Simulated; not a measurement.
# C2H10BP: trial inputs and their diagnosis

3 inputs were typed for C2H10BP. Each is run as it stands; the log then has to tell whether the result can be used.

Computed with an electronic-structure code, Gaussian basis. Level: the settings change from run to run.

## Step 1: The relaxed structure

An earlier PBE0-D4 in a triple-zeta def2 set relaxation fixed the geometry.

SMILES `C[BH-](C)[PH3+]`, 14 atoms, charge 0, spin multiplicity 1.

Atoms are counted from 1 here; the program's logs count them from 0.

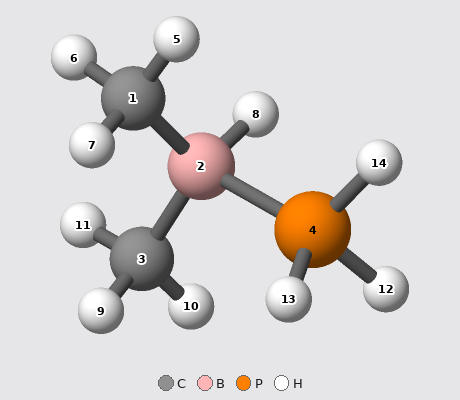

The structure; carbon grey, boron pink, phosphorus orange, hydrogen white; atoms are numbered from 1 in the order of the file.

## Step 2: Try 1

Input file in.yaml:

```yaml
crystal:
  periodic: [false, false, false]
  atoms:
    - {symbol: C, position_ang: [-0.887236, 0.945665, -1.040624]}
    - {symbol: B, position_ang: [-0.392999, 0.183678, 0.313034]}
    - {symbol: C, position_ang: [0.817543, 0.852558, 1.128683]}
    - {symbol: P, position_ang: [0.218992, -1.577186, -0.256396]}
    - {symbol: H, position_ang: [-1.658671, 0.446967, -1.581346]}
    - {symbol: H, position_ang: [-1.253107, 1.943219, -0.715405]}
    - {symbol: H, position_ang: [-0.048990, 1.145310, -1.695228]}
    - {symbol: H, position_ang: [-1.313385, -0.198365, 1.003262]}
    - {symbol: H, position_ang: [1.786223, 1.041370, 0.475784]}
    - {symbol: H, position_ang: [1.199763, 0.198626, 2.003518]}
    - {symbol: H, position_ang: [0.527539, 1.777507, 1.497754]}
    - {symbol: H, position_ang: [0.576904, -2.523922, 0.747189]}
    - {symbol: H, position_ang: [1.228292, -1.809160, -1.103154]}
    - {symbol: H, position_ang: [-0.748709, -2.472253, -0.918223]}
basis:
  gaussian: {orbitals: cc-pVDZ, point_charges: [{charge: 1.00, position_ang: [5.517, 0.041, 0.967]}]}
magnetization: {spin_polarized: true, initial_magnetization: 6}
hamiltonian: {xc: {name: PBEsol}, dispersion: d3bjatm}
scf: {lower_state_search: full}
```

Command:

```console
$ dft run in.yaml --threads 4 --pin off --events-out ev --progress --plain --max-ram 10444MiB
```

Output:

```text
Functional definition: PBEsol
  name "PBEsol"
  cite "Perdew et al., Phys. Rev. Lett. 100, 136406 (2008) doi:10.1103/PhysRevLett.100.136406"
  cite "Perdew, Burke & Ernzerhof, Phys. Rev. Lett. 77, 3865 (1996) doi:10.1103/PhysRevLett.77.3865"
  parent pbesol
  exchange = pbesol_x
  correlation = pbesol_c
1356 factors; their error is unknown
mean field evaluation 1: about -12119.3496 eV, gradient 5.9e1 eV
mean field evaluation 2: about -11941.4023 eV, gradient 1.5e2 eV
mean field evaluation 4: about -12114.0980 eV, gradient 5.4e1 eV
mean field evaluation 8: about -12141.4714 eV, gradient 2.9e0 eV
mean field evaluation 16: about -12141.5035 eV, gradient 8.2e-3 eV
mean field evaluation 32: about -12141.5035 eV, gradient 1.1e-5 eV
mean field evaluation 64: about -12140.6670 eV, gradient 5.9e0 eV
mean field evaluation 96: about -12140.8541 eV, gradient 1.9e0 eV
mean field evaluation 128: about -12126.2883 eV, gradient 3.5e1 eV
mean field evaluation 160: about -11951.4513 eV, gradient 1.7e2 eV
mean field evaluation 192: about -11945.9318 eV, gradient 1.7e2 eV
mean field evaluation 224: about -11967.1068 eV, gradient 1.7e2 eV
mean field evaluation 256: about -11963.4384 eV, gradient 1.7e2 eV
mean field evaluation 288: about -12141.5035 eV, gradient 7.7e-6 eV
mean field evaluation 320: about -12000.5275 eV, gradient 1.3e2 eV
mean field evaluation 352: about -12141.5035 eV, gradient 1.9e-2 eV
mean field evaluation 384: about -12134.6306 eV, gradient 2.7e1 eV
mean field -12141.50350257 eV, -446.1920239127 hartree, gradient 1.1e-5 eV, S^2 12.004341; 16 other end points of the search recorded, 0 dependent functions left out
reference -12141.50354541 eV, -446.1920254873 hartree; 24, 18 occupied and 86, 92 virtual orbitals, 1356 factors
Total energy: -12141.62033330 eV, -446.1963173630 hartree
```

Run time: 15 s. Hardware: 4 threads of Arm Neoverse V2, shared host; peak memory 0.49 GiB.

**Diagnosis.** The run converged, but a converged run isn't a right one. The spin is set far too high for this molecule. Its coordinates are also moved off the relaxed structure (shortest distance 1.04 Å, against 1.10 Å), and have to be restored too. It asks for 6 unpaired electrons; the ground state has 0. Its energy belongs to an excited spin state, not the ground state. Fix: set initial_magnetization back to that of the ground state, and remove the point charge.

## Step 3: Try 2

Input file in.yaml:

```yaml
crystal:
  periodic: [false, false, false]
  atoms:
    - {symbol: C, position_ang: [-0.860453, 0.941467, -1.016283]}
    - {symbol: B, position_ang: [-0.392944, 0.169021, 0.322107]}
    - {symbol: C, position_ang: [0.839564, 0.826715, 1.131208]}
    - {symbol: P, position_ang: [0.180400, -1.628693, -0.229048]}
    - {symbol: H, position_ang: [-1.656932, 0.440688, -1.576562]}
    - {symbol: H, position_ang: [-1.256430, 1.920827, -0.726026]}
    - {symbol: H, position_ang: [-1.272896, -0.173257, 1.089948]}
    - {symbol: H, position_ang: [-1.322896, -0.173257, 1.039948]}
    - {symbol: H, position_ang: [1.717354, 1.017773, 0.502759]}
    - {symbol: H, position_ang: [1.173963, 0.249581, 1.999626]}
    - {symbol: H, position_ang: [0.516950, 1.801128, 1.514144]}
    - {symbol: H, position_ang: [0.575367, -2.520005, 0.788009]}
    - {symbol: H, position_ang: [1.275884, -1.781521, -1.107679]}
    - {symbol: H, position_ang: [-0.765500, -2.428924, -0.899626]}
basis:
  gaussian: {orbitals: def2-TZVPD, point_charges: [{charge: 0.50, position_ang: [4.535, -0.101, 0.002]}]}
hamiltonian: {xc: {name: r2SCAN50}, dispersion: d3bj}
output: {forces: true}
```

The command is unchanged.

Output (excerpt; [...] marks lines left out):

```text
Warning: the engine holds no damping parameters fitted to this dispersion correction and functional, so the run takes those fitted to r2scan50 beside the three-body term, which d3bj leaves out (hamiltonian.dispersion, under Limitations)
Functional definition: r2SCAN50
  name "r2SCAN50"
  cite "Bursch, Neugebauer, Ehlert & Grimme, J. Chem. Phys. 156, 134105 (2022) doi:10.1063/5.0086040"
  cite "Furness, Kaplan, Ning, Perdew & Sun, J. Phys. Chem. Lett. 11, 8208 (2020) doi:10.1021/acs.jpclett.0c02405"
  cite "Furness, Kaplan, Ning, Perdew & Sun, J. Phys. Chem. Lett. 11, 9248 (2020) doi:10.1021/acs.jpclett.0c03077"
  parent r2scan
[...]
1500 factors; their error is unknown
[...]
mean field -12035.63567316 eV, -442.3014529419 hartree, gradient 4.5e-5 eV, S^2 0.000000; 0 other end points of the search recorded, 1 dependent functions left out
[...]
reference -12035.63568550 eV, -442.3014533952 hartree; 21, 21 occupied and 222, 222 virtual orbitals, 1500 factors
[...]
Atom 3 at     0.180400    -1.628693    -0.229048 Å, force    -0.389581    -0.573561    -0.593671 eV/Å
Atom 4 at    -1.656932     0.440688    -1.576562 Å, force     0.269463    -0.040743    -0.019054 eV/Å
Atom 5 at    -1.256430     1.920827    -0.726026 Å, force     0.561759     0.076100    -0.272615 eV/Å
Atom 6 at    -1.272896    -0.173257     1.089948 Å, force  2013.483583    -0.075837  2016.004971 eV/Å
Atom 7 at    -1.322896    -0.173257     1.039948 Å, force -2016.231502    -0.936247 -2012.565947 eV/Å
Atom 8 at     1.717354     1.017773     0.502759 Å, force    -0.683424    -0.228575    -0.064415 eV/Å
Atom 9 at     1.173963     0.249581     1.999626 Å, force     0.019769     0.174503    -0.027893 eV/Å
Atom 10 at     0.516950     1.801128     1.514144 Å, force     0.200659    -0.230426    -0.150981 eV/Å
Atom 11 at     0.575367    -2.520005     0.788009 Å, force    -0.020446    -0.047862    -0.110115 eV/Å
Atom 12 at     1.275884    -1.781521    -1.107679 Å, force    -0.318025     0.488904     0.416266 eV/Å
Atom 13 at    -0.765500    -2.428924    -0.899626 Å, force     0.184165     0.239727     0.126413 eV/Å
Dipole moment:    -0.036196    -1.257007     0.769758 e Å
```

Wall time 7 s (4 threads of Arm Neoverse V2, shared host); peak memory 0.75 GiB.

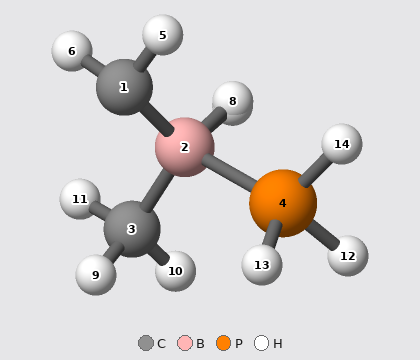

The geometry of this input.

**Diagnosis.** It ended without an error, which proves nothing about the input. One atom was put on top of another. The shortest distance is 0.07 Å (H7–H8), against 1.10 Å in the relaxed molecule. Its energy is no property of the relaxed molecule. To mend it, restore the atom's position, and remove the point charge.

## Step 4: Try 3

Input file in.yaml:

```yaml
crystal:
  periodic: [false, false, false]
  atoms:
    - {symbol: C, position_ang: [-0.516272, 0.659027, -0.711398]}
    - {symbol: B, position_ang: [-0.235767, 0.101413, 0.225475]}
    - {symbol: C, position_ang: [0.587695, 0.496029, 0.791846]}
    - {symbol: P, position_ang: [0.126280, -1.140085, -0.137429]}
    - {symbol: H, position_ang: [-1.159852, 0.308481, -1.103594]}
    - {symbol: H, position_ang: [-0.879501, 1.344579, -0.508218]}
    - {symbol: H, position_ang: [-0.022336, 0.681719, -1.028205]}
    - {symbol: H, position_ang: [-0.926027, -0.103954, 0.727964]}
    - {symbol: H, position_ang: [1.030412, 0.712441, 0.301655]}
    - {symbol: H, position_ang: [0.821774, 0.149748, 1.399738]}
    - {symbol: H, position_ang: [0.361865, 1.080677, 0.908486]}
    - {symbol: H, position_ang: [0.402757, -1.512003, 0.551606]}
    - {symbol: H, position_ang: [0.893119, -1.068912, -0.664607]}
    - {symbol: H, position_ang: [-0.535850, -1.700247, -0.539776]}
basis:
  gaussian: {orbitals: aug-pcseg-2}
hamiltonian: {xc: {name: SPW92}}
```

Same command.

Output:

```text
Functional definition: SPW92
  name "SPW92"
  cite "Dirac, Proc. Camb. Phil. Soc. 26, 376 (1930) doi:10.1017/S0305004100016108"
  cite "Slater, Phys. Rev. 81, 385 (1951) doi:10.1103/PhysRev.81.385"
  cite "Perdew & Wang, Phys. Rev. B 45, 13244 (1992) doi:10.1103/PhysRevB.45.13244"
  exchange = slater_x
  correlation = pw_c
1543 factors; their error is unknown
mean field evaluation 1: about -11986.3688 eV, gradient 1.9e2 eV
mean field evaluation 2: about -11321.0188 eV, gradient 3.9e2 eV
mean field evaluation 4: about -12051.9844 eV, gradient 2.7e1 eV
mean field evaluation 8: about -12053.6425 eV, gradient 1.7e-1 eV
mean field evaluation 16: about -12053.6028 eV, gradient 2.7e-4 eV
mean field -12053.60279359 eV, -442.9617324391 hartree, gradient 5.9e-5 eV, S^2 0.000000; 0 other end points of the search recorded, 6 dependent functions left out
reference -12053.60286808 eV, -442.9617351767 hartree; 21, 21 occupied and 391, 391 virtual orbitals, 1543 factors
Total energy: -12053.60286808 eV, -442.9617351767 hartree
```

Run time: 3.8 s. Hardware: 4 threads of Arm Neoverse V2, shared host; peak memory 0.63 GiB.

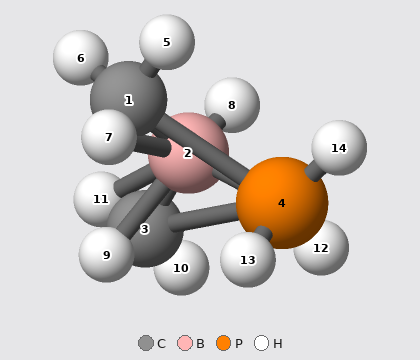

The geometry of this input.

Diagnosis: It ended without an error, which proves nothing about the input. The geometry is squeezed well below its size. The shortest distance is 0.59 Å (C1–H7), against 1.10 Å in the relaxed molecule. Its energy is no property of the relaxed molecule. Fix: use the relaxed coordinates.

## Step 5: Summary

| try | level | ended | cause | time |
| --- | --- | --- | --- | --- |
| 1 | PBEsol/cc-pVDZ | converged | the spin is set far too high for this molecule | 15 s |
| 2 | r2SCAN50/def2-TZVPD | converged | one atom was put on top of another | 7 s |
| 3 | SPW92/aug-pcseg-2 | converged | the geometry is squeezed well below its size | 3.8 s |

**Reading.** 3 converged. The dangerous case is the input that converges on a wrong geometry, charge, spin, basis or grid: often only a look at the input shows it.
